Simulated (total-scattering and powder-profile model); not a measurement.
# Small-angle scattering by a nanoparticle of EuAs

A sphere 2.4 nm across, with 247 atoms, was cut from crystalline EuAs, and its scattering of X-rays was summed over all pairs of atoms. It lies in vacuum.

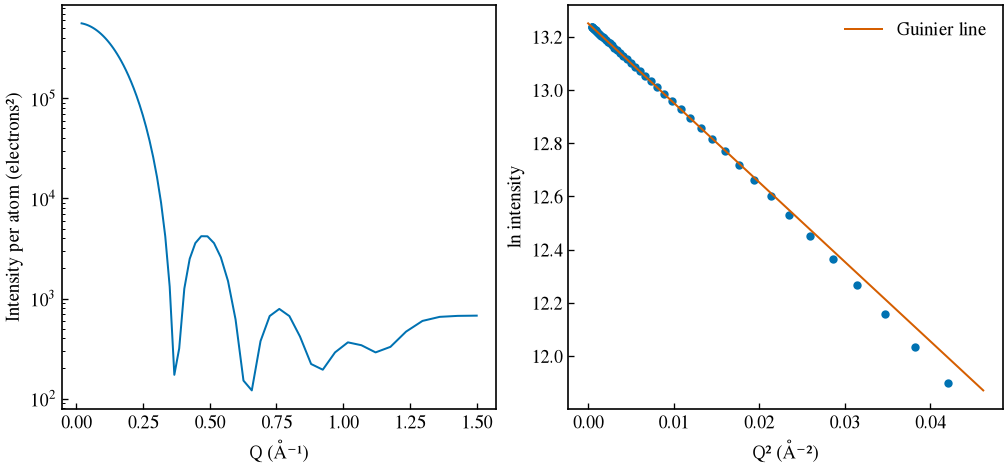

At small Q the intensity follows exp(−Q²R_g²/3). The slope of ln I against Q² is −29.9 Å², so R_g = √(3 × 29.9) = 9.5 Å; the atoms' positions give 9.3 Å. For a smooth sphere R_g = √(3/5) R, 9.3 Å for the radius of 12 Å. The first minimum, at 0.37 Å⁻¹, tells the size too: a sphere has it where QR = 4.49, so R = 12.1 Å.

Unless a measurement is named, the values are calculated.
